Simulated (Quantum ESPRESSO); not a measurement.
## LiF: electronic free energy of the static lattice less the lowest against volume, fitted and tested on a withheld row

System: LiF, 1 Li and 1 F in the cell, space group Fm-3m. From the study “LiF (Fm-3m): phonons against volume”.

Method: DFT PBE, scalar-relativistic, plane waves, GBRV ultrasoft pseudopotentials (Quantum ESPRESSO 7.5). Settings shared by all rows: cutoff 45 Ry, 12×12×12 k-mesh, fixed occupations, SCF threshold 1.00e-12 Ry. The supercell is 7.2 Å across at its narrowest and was not tested against a larger one: only its own wavevectors are exact, and acoustic branches between them, with the entropy at low temperature, can be off.

Each row is one run; the cell is scaled evenly and the fractional positions agree within 0.0002.

Results; the value marked ? is withheld (times on 4 MPI ranks of Arm Neoverse V1, shared host):

| volume (Å³/atom) | electronic free energy of the static lattice less the lowest (meV/atom) | time |
| --- | --- | --- |
| 8.1479 | 1.725 | 2.5 s |
| 8.2739 | 0.433 | 2.5 s |
| 8.3999 | 0.000 | 2.6 s |
| 8.5259 | ? | 2.6 s |
| 8.6519 | 1.460 | 2.6 s |
| 8.8198 | 3.974 | 2.5 s |

Q: Fit the rows given and predict the electronic free energy of the static lattice less the lowest at volume = 8.5259 Å³/atom.

**Law.** Energy against volume follows the Birch–Murnaghan form, which is a polynomial in the Eulerian strain: second order (which fixes B′ at 4), a parabola in t = (V/8.5259)^(−2/3) − 1. In symbols, E = c0 + c1 t + c2 t², with electronic free energy of the static lattice less the lowest in meV/atom.

**Fit.** Least squares on 5 rows gives c0 = 0.36093, c1 = -74.9149 and c2 = 3887.67.

| volume (Å³/atom) | t | computed | fit | computed − fit |
| --- | --- | --- | --- | --- |
| 8.1479 | 0.030694 | 1.725 | 1.7241 | 0.0009 |
| 8.2739 | 0.020203 | 0.433 | 0.4342 | -0.0012 |
| 8.3999 | 0.0099753 | 0.000 | 0.0005 | -0.0005 |
| 8.6519 | -0.0097326 | 1.460 | 1.4583 | 0.0017 |
| 8.8198 | -0.02234 | 3.974 | 3.9749 | -0.0009 |

The slope vanishes at t = 0.009635, so the minimum lies at V = 8.5259 × (1 + t)^(−3/2) = 8.404 Å³/atom. There B = V d²E/dV² = (4/9)(1 + t)² (d²E/dt²) / V = 67.2 GPa.

**Prediction.** At volume = 8.5259 Å³/atom, t = 0, so the law predicts 0.3609 meV/atom. The computed value is 0.362 meV/atom, 0.0011 above the prediction. The row lies between fitted rows, so this is an interpolation. The miss is about equal to the rms residual of the fit, 0.0011.

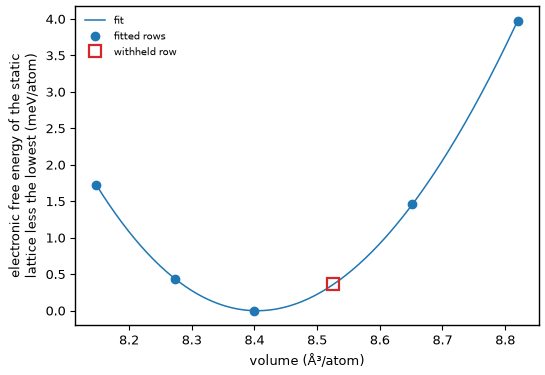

The rows, the fitted law and the withheld row.

[Hosts, paths, dates, database ids (printed as entryN), source tags and the programs' standing remarks are cut or masked in the printed files.]

[A step with changed settings may run another functional than the one named; its input shows which.]
